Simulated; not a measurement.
## Single-point calculation, with input and output: Cs3TlCl6

The run: single-point calculation of Cs3TlCl6 (Fm-3m, 10 atoms in the cell). Method and program: DFT r2SCAN, scalar-relativistic, plane waves, PAW, no spin polarisation.

The structure derives from a Materials Project entry. Figures and captions count atoms from 1; the log counts them from 0 in places.

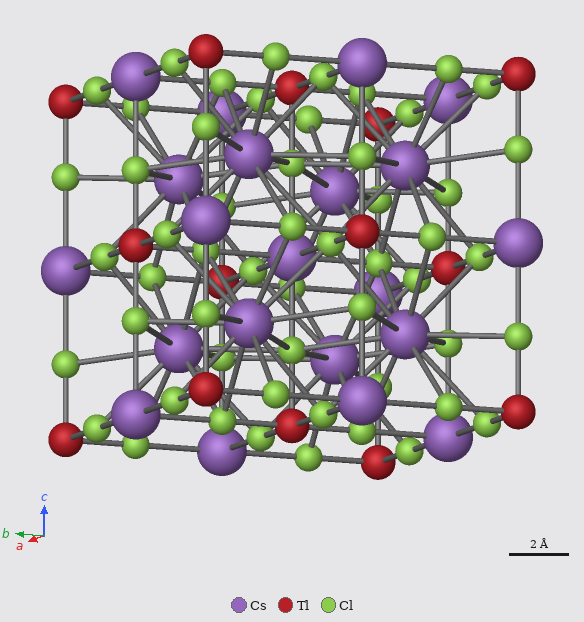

Fig. 1: The input geometry (ball-and-stick view of the cell 4 times as large as that of the calculation, set on its symmetry axes, seen at an oblique angle).

Key numbers

```json
{"quantity": "outcome", "value": "converged"}
{"quantity": "space group (tolerance 0.01 Å)", "value": "Fm-3m (225)"}
{"quantity": "electrons treated", "value": "82"}
{"quantity": "free energy", "value": "−35034.7813 eV"}
{"quantity": "Fermi energy", "value": "1.906 eV"}
{"quantity": "gap on the k-point mesh", "value": "2.92 eV"}
{"quantity": "pressure", "value": "−0.73 GPa"}
{"quantity": "largest force (length of the vector)", "value": "0.167 eV/Å"}
{"quantity": "hardware", "value": "2 threads of Arm Neoverse N1, 98 GiB of memory available, shared host"}
{"quantity": "wall time", "value": "74 s (CPU time 2.4 min)"}
{"quantity": "peak memory", "value": "1.9 GiB"}
```

Notes

Spin–orbit coupling is left out, which matters for Tl.

Input file
```yaml
crystal:
  lattice:
    - [0.0, 5.880415, 5.880415]
    - [5.880415, 0.0, 5.880415]
    - [5.880415, 5.880415, 0.0]
  atoms:
    - { symbol: Cs, position: [0.75, 0.75, 0.75] }
    - { symbol: Cs, position: [0.25, 0.25, 0.25] }
    - { symbol: Cs, position: [0.5, 0.5, 0.5] }
    - { symbol: Tl, position: [0.0, 0.0, 0.0] }
    - { symbol: Cl, position: [0.776817, 0.223183, 0.223183] }
    - { symbol: Cl, position: [0.223183, 0.223183, 0.776817] }
    - { symbol: Cl, position: [0.223183, 0.776817, 0.776817] }
    - { symbol: Cl, position: [0.223183, 0.776817, 0.223183] }
    - { symbol: Cl, position: [0.776817, 0.223183, 0.776817] }
    - { symbol: Cl, position: [0.776817, 0.776817, 0.223183] }
basis:
  ecutwfc: 500
  fft_grid_basis: typed
kpoints:
  mp_grid: { grid: [4, 4, 4] }
hamiltonian:
  xc: r2scan
  pseudopotentials: { kind: paw }
scf:
  occupations: { method: gaussian, width: 0.05 }
output:
  forces: true
  stress: true
  eigenvalues: true
  bader: true
  write_density: true
  volumetric_format: npy
  elf: true
```

Run as:
```bash
dft run input.yaml --threads 2 --pin off --max-ram 4096MiB --backend cpu --events-out ev --progress --plain --runs-dir out
```

Log
```
Engine: dft, aarch64-unknown-linux-gnu
Pseudopotentials: kind: paw
Pseudopotential: Cs, paw, valence charge 9, recommended cutoff 500 eV (meta_gga), Cs.paw
Pseudopotential: Tl, paw, valence charge 13, recommended cutoff 500 eV (meta_gga), Tl.paw
Pseudopotential: Cl, paw, valence charge 7, recommended cutoff 500 eV (meta_gga), Cl.paw
Functional definition: r2SCAN
  parameter k0 = 0.174
  parameter k1 = 0.065
  parameter a1 = 4.9479
  exchange = r2scan_x(k0 = k0, k1 = k1, a1 = a1)
  correlation = r2scan_c
Crystal: 10 atoms, lattice volume = 406.681 Å³
Basis set: ecut = 500 eV, 10369 PW (Γ), exchange–correlation on 256×256×256 points (64 copies of the dense FFT grid, shifted against one another)
Bands: 51, of which v1, the nominal top of the filled ones, is band 41 counted from 1 (40 counted from 0)
Symmetry: 48 space group operations
Space group: Fm-3m (ITA 225), of the structure as read, at distance tolerance 7.4e-5 Å
k-points: 8 of 64
Non-local potential: Cs, projectors of the file, l = 0: 3, l = 1: 2, l = 2: 2, l = 3: 2
Non-local potential: Tl, projectors of the file, l = 0: 2, l = 1: 2, l = 2: 2, l = 3: 1
Non-local potential: Cl, projectors of the file, l = 0: 2, l = 1: 2, l = 2: 2
PAW form: soft (Blöchl's): semilocal exchange-correlation on the pseudo side does not see the compensation charge
PAW frozen core: Cs, regenerated for the run's functional (the file was generated under x = pbe(κ = 0.804, μ = 0.2195149727645171), c = pbe(β = 0.06672455060314922))
PAW frozen core: Tl, regenerated for the run's functional (the file was generated under x = pbe(κ = 0.804, μ = 0.2195149727645171), c = pbe(β = 0.06672455060314922))
PAW frozen core: Cl, regenerated for the run's functional (the file was generated under x = pbe(κ = 0.804, μ = 0.2195149727645171), c = pbe(β = 0.06672455060314922))
PAW one-centre angular grid: Cs, 302 points (default); XC on 160 Gauss nodes
PAW one-centre angular grid: Tl, 590 points (default); XC on 160 Gauss nodes
PAW one-centre angular grid: Cl, 302 points (default); XC on 160 Gauss nodes
Initial density: superposition of atomic densities (neutral atoms: chi_scale 0, normalization atom), corrected by the library's trained network
Initial wavefunctions: pseudopotential atomic-orbital guess
Functional: x = r2scan, c = r2scan; τ floored in thin density (d = 2e-4 eV/Å³)
SCF iter   1: F=—  HF=-35034.728032 eV  |F-HF|=—  |Δ(HF+E_count)|=         —  Δρ=4.65e-3  dr2=5.98e-2  dr2_τ=4.48e-2  ethr=1.77e-3  ⟨swp⟩=9.1  Hψ=2127  notcnv=0  defer=3
preconditioner: auto → Resta (q_TF=auto, 2.089 Å⁻¹)  ε∞=2.7  [insulator: Δε(μ)=2.881 eV  Ē_g=12.343 eV  σ=0.050 eV  W_gap=1.00  n_scr=58 (ndim 8)  ℏωp=16.1 eV  f_vac=0.122  D(μ)=0.00/eV (n_scr^D=0)  ε∞_Penn≈2.7]
SCF iter   2: F=—  HF=-35034.783043 eV  |F-HF|=—  |Δ(HF+E_count)|=   5.50e-2  Δρ=2.13e-3  dr2=1.19e-2  dr2_τ=8.47e-4  ethr=7.30e-5  ⟨swp⟩=3.1  Hψ=867  notcnv=0  defer=31
SCF iter   3: F=—  HF=-35034.781572 eV  |F-HF|=—  |Δ(HF+E_count)|=   1.47e-3  Δρ=4.70e-4  dr2=7.06e-4  dr2_τ=1.17e-4  ethr=1.46e-5  ⟨swp⟩=2.1  Hψ=652  notcnv=0  defer=31
SCF iter   4: F=—  HF=-35034.781600 eV  |F-HF|=—  |Δ(HF+E_count)|=   2.79e-5  Δρ=1.02e-4  dr2=4.76e-5  dr2_τ=3.52e-6  ethr=8.61e-7  ⟨swp⟩=2.0  Hψ=687  notcnv=0  defer=31
SCF iter   5: F=—  HF=-35034.781255 eV  |F-HF|=—  |Δ(HF+E_count)|=   3.45e-4  Δρ=2.33e-5  dr2=2.74e-6  dr2_τ=2.53e-7  ethr=5.80e-8  ⟨swp⟩=2.2  Hψ=657  notcnv=0  defer=31
SCF iter   6: F=—  HF=-35034.781258 eV  |F-HF|=—  |Δ(HF+E_count)|=   3.02e-6  Δρ=4.85e-6  dr2=1.20e-7  dr2_τ=8.11e-9  ethr=3.34e-9  ⟨swp⟩=2.0  Hψ=702  notcnv=0  defer=31
SCF iter   7: F=-35034.781258 eV  HF=-35034.781258 eV  |F-HF|=5.71e-9  |Δ(HF+E_count)|=   1.59e-7  Δρ=8.75e-7  dr2=3.41e-9  dr2_τ=3.66e-10  ethr=1.22e-10  ⟨swp⟩=14.0  Hψ=2124  notcnv=0
SCF 1 converged in 7 iterations: F = -35034.781258 eV  dr2 = 3.41e-9
  greatest PAW one-centre occupation: 0.972 electrons in one spin orbital (limit 2), on the Tl atom at site 3 (counted from 0), in its partial waves of l = 2
SCF converged after 7 iterations
Free energy (F): -35034.781258 eV
Harris-Foulkes:  -35034.781258 eV  (|F-HF|=5.71e-9)
Internal energy: -35034.781258 eV  (E = F + TS)
E sigma→0 (E₀):  -35034.781258 eV
Fermi energy:    1.906355 eV
--- Per-component energies (eV) ---
  E_band       = -480.975573
  E_kinetic    = 1730.173974
  E_local      = -4455.208292  (includes V_loc(G=0)·N_el)
  E_nonlocal   = 576.869470
  E_hartree    = 1646.221051
  E_xc         = -1325.687071
  E_vxc        = -1372.812307  (∫ρ·V_xc dr)
  E_paw        = -29482.277576  (= ΣΔE_a)
  E_vpaw       = -328.215869  (= ΣTr[D̂ρ^β])
  E_aug_tail   = 0.000238  (compensation charges beyond the density's cutoff)
  E_vtau       = 75.774708  (kinetic-family band-sum trace: ∫τ·v_τ [+ j·A + Jᵃ·Aᵃ] dr)
  E_ewald      = -3725.244010
  E_core_change = 0.370958  (= ΣΔE_core)
  E_smearing   = -0.000000  (= −TS)
  E_closure    = -0.000000  (closes the sum)
  Σ components = -35034.781258   (vs F -35034.781258, Δ=0.00e0)
--- Forces (eV/Å), atoms counted from 1 ---
  atom   1  Cs     0.00000000    -0.00000000     0.00000000
  atom   2  Cs    -0.00000000     0.00000000     0.00000000
  atom   3  Cs     0.00000000     0.00000000     0.00000000
  atom   4  Tl    -0.00000000     0.00000000    -0.00000000
  atom   5  Cl    -0.16748383     0.00000000    -0.00000000
  atom   6  Cl    -0.00000000     0.00000000    -0.16748383
  atom   7  Cl     0.16748383    -0.00000000    -0.00000000
  atom   8  Cl     0.00000000    -0.16748383    -0.00000000
  atom   9  Cl     0.00000000     0.16748383    -0.00000000
  atom  10  Cl     0.00000000     0.00000000     0.16748383
  max |Σ_I F_I| component: 5.55e-17 eV/Å
--- Stress (GPa, compression-positive) ---
       -0.732542      -0.000000       0.000000
       -0.000000      -0.732542       0.000000
       -0.000000       0.000000      -0.732542
  P = ⅓ Tr σ = -0.7325 GPa (-7.325 kbar)
--- Band table (eV; the first three rows and the last of 8) ---
  k-point 0: bands = ["-19.6389", "-19.6364", "-18.7886", "-12.9688", "-12.7220", "-12.7220", "-12.6317", "-12.6317", "-12.6317", "-9.1542", "-9.1542", "-9.1542", "-9.0430", "-9.0430", "-6.0805", "-6.0805", "-6.0805", "-6.0585", "-6.0585", "-6.0585", "-5.4073", "-5.4073", "-5.4073", "-4.1699", "-1.1627", "-1.1627", "-1.1627", "-0.5330", "-0.5330", "-0.5330", "0.0201", "0.0201", "0.0201", "0.0779", "0.0779", "0.1045", "0.1045", "0.1045", "0.4324", "0.4324", "0.4324", "3.3664", "6.2193", "7.3317", "7.3317", "7.6709", "7.6709", "7.6709", "7.8239", "7.8239", "7.8239"]
  k-point 1: bands = ["-19.6385", "-19.6367", "-18.7886", "-12.9797", "-12.7333", "-12.7333", "-12.6210", "-12.6195", "-12.6195", "-9.1542", "-9.1542", "-9.1541", "-9.0509", "-9.0509", "-6.0741", "-6.0741", "-6.0676", "-6.0573", "-6.0573", "-6.0476", "-5.5034", "-5.3783", "-5.3783", "-3.9780", "-1.3330", "-1.3115", "-1.3115", "-0.5247", "-0.4894", "-0.4894", "-0.0512", "-0.0512", "-0.0505", "0.0454", "0.0454", "0.0527", "0.3056", "0.3056", "0.3818", "0.3818", "0.3943", "3.6061", "6.5383", "7.5574", "7.5786", "7.5786", "7.8034", "7.8034", "7.8308", "8.0449", "8.0449"]
  k-point 2: bands = ["-19.6375", "-19.6375", "-18.7886", "-12.9901", "-12.7425", "-12.7425", "-12.6109", "-12.6093", "-12.6093", "-9.1541", "-9.1541", "-9.1539", "-9.0587", "-9.0587", "-6.0641", "-6.0641", "-6.0600", "-6.0600", "-6.0467", "-6.0462", "-5.5810", "-5.3484", "-5.3484", "-3.7873", "-1.5167", "-1.4395", "-1.4395", "-0.5012", "-0.4272", "-0.4272", "-0.2078", "-0.1443", "-0.1443", "0.0689", "0.0689", "0.0945", "0.3211", "0.3211", "0.3470", "0.4441", "0.4441", "3.8440", "7.1187", "7.2989", "7.7731", "7.9118", "7.9118", "8.0249", "8.0249", "8.2463", "8.2463"]
  k-point 7: bands = ["-19.6375", "-19.6375", "-18.7886", "-12.9782", "-12.7347", "-12.7218", "-12.6339", "-12.6339", "-12.6106", "-9.1540", "-9.1540", "-9.1540", "-9.0535", "-9.0449", "-6.0630", "-6.0607", "-6.0567", "-6.0567", "-6.0410", "-6.0402", "-5.4348", "-5.4067", "-5.4067", "-4.0168", "-1.4674", "-1.1907", "-1.1907", "-0.5129", "-0.5129", "-0.3480", "-0.0467", "-0.0467", "-0.0186", "-0.0152", "0.0185", "0.0185", "0.0185", "0.1835", "0.3159", "0.3355", "0.3355", "3.6188", "7.6105", "7.6105", "7.8499", "8.1962", "8.1962", "8.2545", "8.3186", "8.4607", "8.4607"]
--- Bader charges: 10 sites ---
  site symbol  charge [e]  shift [e]
     0     Cs      0.9239     0.0000
     1     Cs      0.9239     0.0000
     2     Cs      0.8609     0.0000
     3     Tl      1.4054     0.0022
     4     Cl     -0.6857     0.0004
     5     Cl     -0.6857     0.0004
     6     Cl     -0.6857     0.0004
     7     Cl     -0.6857     0.0004
     8     Cl     -0.6857     0.0004
     9     Cl     -0.6857     0.0004
  estimated error of the sums over rays = 9.0e-5 e
```

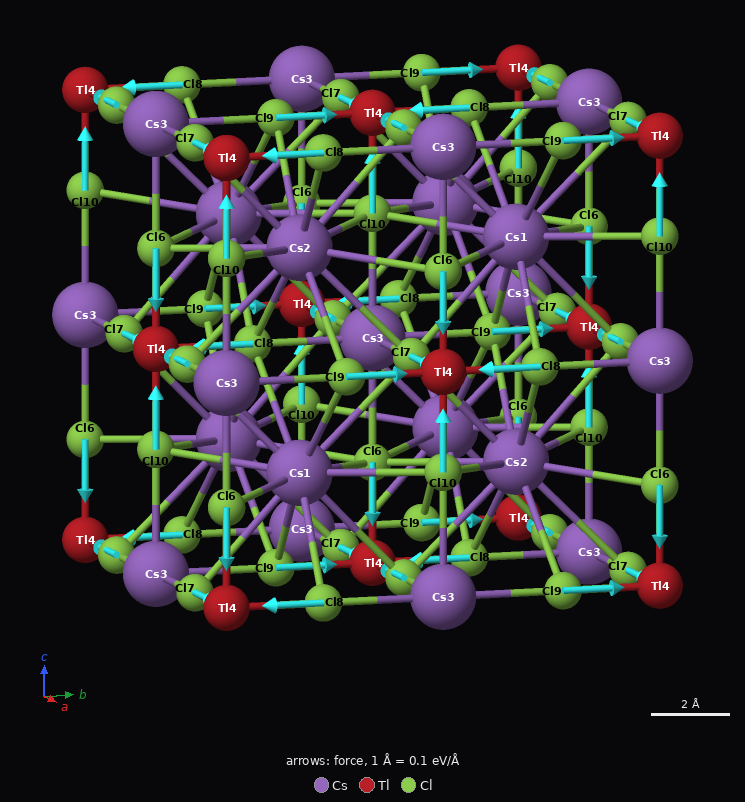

Fig. 2: Forces on the atoms as teal arrows (ball-and-stick view of the cell 4 times as large as that of the calculation, set on its symmetry axes, seen slightly off an axis; atoms are numbered from 1 in the order of the input). The largest act on all 6 Cl atoms (0.17 eV/Å). The geometry is not a stationary point of this energy.
